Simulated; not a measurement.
## Run report: InP (charge +0.1), single-point calculation

The run: single-point calculation of InP (F-43m, 2 atoms in the cell, total charge +0.1). Method and program: DFT PBE, scalar-relativistic, plane waves, PAW, no spin polarisation.

The structure derives from an entry of the Crystallography Open Database. Figures and captions count atoms from 1; the log counts them from 0 in places.

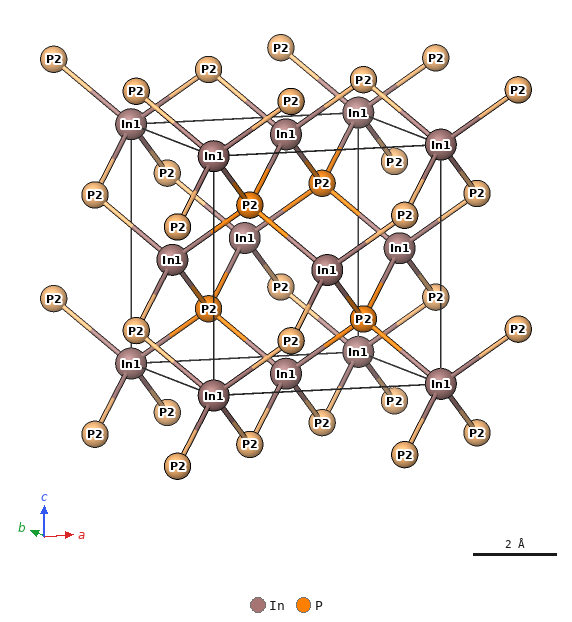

The structure (ball-and-stick view of the cell 4 times as large as that of the calculation, set on its symmetry axes, seen slightly off an axis; neighbours outside the cell are drawn fainter; atoms are numbered from 1 in the order of the input). Near neighbours in the crystal (not all of them lie inside the picture): In has 4 P at 2.54 Å; P has 4 In at 2.54 Å.

## Input
```yaml
crystal:
  lattice:
    - [0.0, 2.9305, 2.9305]
    - [2.9305, 0.0, 2.9305]
    - [2.9305, 2.9305, 0.0]
  atoms:
    - { symbol: In, position: [0.0, 0.0, 0.0] }
    - { symbol: P, position: [0.25, 0.25, 0.25] }
total_charge: 0.1
basis:
  ecutwfc: 500
  fft_grid_basis: typed
kpoints:
  mp_grid: { grid: [10, 10, 10] }
hamiltonian:
  xc: pbe
  pseudopotentials: { kind: paw }
scf:
  occupations: { method: gaussian, width: 0.05 }
output:
  forces: true
  stress: true
  eigenvalues: true
  bader: true
  write_density: true
  volumetric_format: npy
```

Hardware: 2 threads of Arm Neoverse N1, 98 GiB of memory available, shared host.

Run as:
```bash
dft run input.yaml --threads 2 --pin off --max-ram 4096MiB --backend cpu --events-out ev --progress --plain --runs-dir out
```

## Output
```
Engine: dft, aarch64-unknown-linux-gnu
Pseudopotentials: kind: paw
Pseudopotential: In, paw, valence charge 13, recommended cutoff 420 eV (normal), In.paw
Pseudopotential: P, paw, valence charge 5, recommended cutoff 420 eV (normal), P.paw
Functional definition: PBE
  parameter kappa = 0.804
  parameter beta = 0.06672455060314922
  exchange = pbe_x(kappa = kappa, mu = beta*pi^2/3)
  correlation = pbe_c(beta = beta)
Crystal: 2 atoms, lattice volume = 50.333 Å³
Basis set: ecut = 500 eV, 1243 PW (Γ), exchange–correlation on 64×64×64 points (8 copies of the dense FFT grid, shifted against one another)
Bands: 13, of which v1, the nominal top of the filled ones, is band 9 counted from 1 (8 counted from 0)
Symmetry: 24 space group operations
Space group: F-43m (ITA 216), of the structure as read, at distance tolerance 3.7e-5 Å
k-points: 47 of 1000 (time reversal used)
Non-local potential: In, projectors of the file, l = 0: 2, l = 1: 2, l = 2: 2, l = 3: 2
Non-local potential: P, projectors of the file, l = 0: 2, l = 1: 2, l = 2: 2
PAW form: soft (Blöchl's): semilocal exchange-correlation on the pseudo side does not see the compensation charge
PAW one-centre angular grid: In, 590 points (default); XC on 64 Gauss nodes
PAW one-centre angular grid: P, 110 points (default); XC on 64 Gauss nodes
Initial density: superposition of atomic densities (neutral atoms scaled as one to the charged cell's electrons: chi_scale 0, normalization atom), corrected by the library's trained network
Initial wavefunctions: pseudopotential atomic-orbital guess
Functional: x = pbe(κ = 0.804, μ = 0.2195149727645171), c = pbe(β = 0.06672455060314922)
SCF iter   1: F=—  HF=-6354.699255 eV  |F-HF|=—  |Δ(HF+E_count)|=         —  Δρ=1.18e-2  dr2=9.51e-2  ethr=1.77e-3  ⟨swp⟩=6.2  Hψ=4150  notcnv=0
preconditioner: auto → Kerker (q_TF=auto, 2.296 Å⁻¹)  [metal: Δε(μ)=0.044 eV  Ē_g=15.057 eV  σ=0.050 eV  W_gap=0.46  n_scr=14 (ndim 8)  ℏωp=22.1 eV  f_vac=0.019  D(μ)=0.93/eV (n_scr^D=0)]
SCF iter   2: F=—  HF=-6354.667242 eV  |F-HF|=—  |Δ(HF+E_count)|=   3.20e-2  Δρ=3.91e-3  dr2=1.50e-2  ethr=5.31e-4  ⟨swp⟩=3.0  Hψ=1528  notcnv=0  defer=5
SCF iter   3: F=—  HF=-6354.662016 eV  |F-HF|=—  |Δ(HF+E_count)|=   5.23e-3  Δρ=1.25e-3  dr2=1.26e-3  ethr=8.36e-5  ⟨swp⟩=2.9  Hψ=1206  notcnv=0  defer=5
SCF iter   4: F=—  HF=-6354.661499 eV  |F-HF|=—  |Δ(HF+E_count)|=   5.17e-4  Δρ=2.98e-4  dr2=4.69e-5  ethr=7.06e-6  ⟨swp⟩=2.9  Hψ=1066  notcnv=0  defer=5
SCF iter   5: F=—  HF=-6354.661496 eV  |F-HF|=—  |Δ(HF+E_count)|=   3.26e-6  Δρ=7.81e-5  dr2=6.01e-6  ethr=2.62e-7  ⟨swp⟩=2.6  Hψ=1054  notcnv=0  defer=5
SCF iter   6: F=—  HF=-6354.661499 eV  |F-HF|=—  |Δ(HF+E_count)|=   3.00e-6  Δρ=3.21e-5  dr2=7.60e-7  ethr=3.35e-8  ⟨swp⟩=2.1  Hψ=787  notcnv=0  defer=5
SCF iter   7: F=-6354.661500 eV  HF=-6354.661500 eV  |F-HF|=4.51e-8  |Δ(HF+E_count)|=   1.28e-6  Δρ=1.06e-5  dr2=4.73e-8  ethr=5.59e-10  ⟨swp⟩=8.1  Hψ=3460  notcnv=0
SCF 1 converged in 7 iterations: F = -6354.661500 eV  dr2 = 4.73e-8
  greatest PAW one-centre occupation: 0.981 electrons in one spin orbital (limit 2), on the In atom at site 0 (counted from 0), in its partial waves of l = 2
```

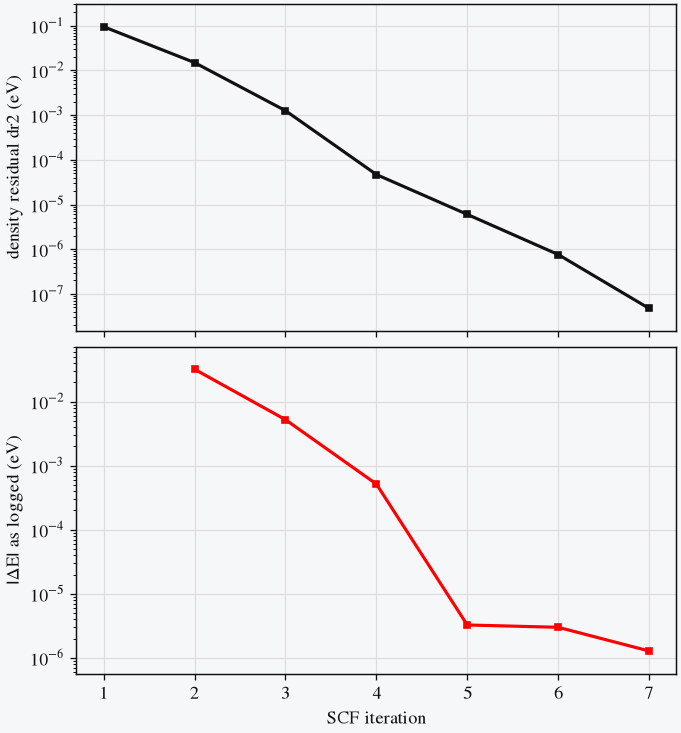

Convergence of the self-consistent field: density residual dr2 and size of the energy change against the SCF iteration. The residual falls at every step.

```
SCF converged after 7 iterations
Free energy (F): -6354.661500 eV
Harris-Foulkes:  -6354.661500 eV  (|F-HF|=4.51e-8)
Internal energy: -6354.660347 eV  (E = F + TS)
E sigma→0 (E₀):  -6354.660923 eV
Entropy (-TS):   -0.001153 eV (-0.577 meV/atom)
Fermi energy:    6.583092 eV
--- Per-component energies (eV) ---
  E_band       = -52.965697
  E_kinetic    = 312.502315
  E_local      = -1397.840888  (includes V_loc(G=0)·N_el)
  E_nonlocal   = 401.007683
  E_hartree    = 551.121479
  E_xc         = -275.700892
  E_vxc        = -158.697572  (∫ρ·V_xc dr)
  E_paw        = -4725.041765  (= ΣΔE_a)
  E_vpaw       = -312.186075  (= ΣTr[D̂ρ^β])
  E_aug_tail   = 0.000008  (compensation charges beyond the density's cutoff)
  E_ewald      = -1220.708286
  E_smearing   = -0.001153  (= −TS)
  E_closure    = 0.000000  (closes the sum)
  E_deformation_potential = 1.306305  (in the stress; not in F)
  Σ components = -6354.661500   (vs F -6354.661500, Δ=0.00e0)
--- Forces (eV/Å), atoms counted from 1 ---
  atom   1  In     0.00000000    -0.00000000     0.00000000
  atom   2  P     -0.00000000     0.00000000     0.00000000
  max |Σ_I F_I| component: 9.25e-17 eV/Å
--- Stress (GPa, compression-positive) ---
        3.554622       0.000000      -0.000000
        0.000000       3.554622       0.000000
       -0.000000       0.000000       3.554622
  P = ⅓ Tr σ = 3.5546 GPa (35.546 kbar)
--- Band table (eV; the first three rows and the last of 47) ---
  k-point 0: bands = ["-7.1941", "-7.1941", "-7.1941", "-7.0396", "-7.0396", "-4.5492", "6.9524", "6.9524", "6.9524", "7.7062", "11.1039", "11.1039", "11.1039"]
  k-point 1: bands = ["-7.2070", "-7.1892", "-7.1892", "-7.0396", "-7.0396", "-4.4345", "5.8119", "6.8305", "6.8305", "8.4848", "11.1684", "11.2887", "11.2887"]
  k-point 2: bands = ["-7.2391", "-7.1773", "-7.1773", "-7.0385", "-7.0385", "-4.1054", "4.2860", "6.5529", "6.5529", "8.8331", "11.6605", "11.6605", "11.7859"]
  k-point 46: bands = ["-7.3535", "-7.1288", "-7.0974", "-7.0636", "-7.0216", "-2.1223", "1.3800", "4.0935", "4.1321", "10.8148", "11.0236", "13.1641", "13.6046"]
--- Bader charges: 2 sites ---
  site symbol  charge [e]  shift [e]
     0     In      0.9091     0.0035
     1      P     -0.8091     0.0035
  estimated error of the sums over rays = 3.7e-4 e
```

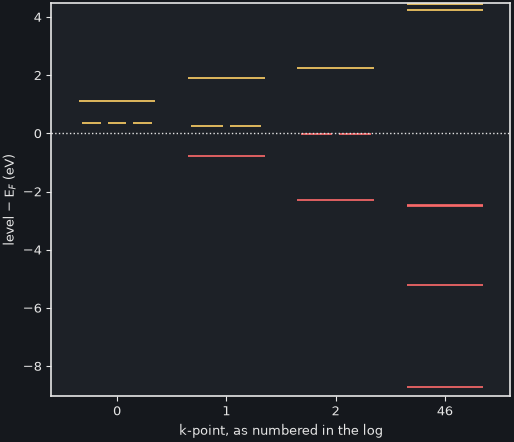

Kohn–Sham levels near the Fermi level (dotted) at the few k-points that the log prints; levels within 0.02 eV of each other stand side by side. The system is metallic on the full mesh.

## Summary

| quantity | value |
| --- | --- |
| outcome | converged |
| space group (tolerance 0.01 Å) | F-43m (216) |
| electrons treated | 17.900 |
| free energy | −6354.6615 eV |
| Fermi energy | 6.583 eV |
| gap on the k-point mesh | none (metallic) |
| pressure | 3.55 GPa |
| largest force (length of the vector) | under 0.001 eV/Å |
| wall time | 17 s (CPU time 34 s) |
| peak memory | 0.36 GiB |
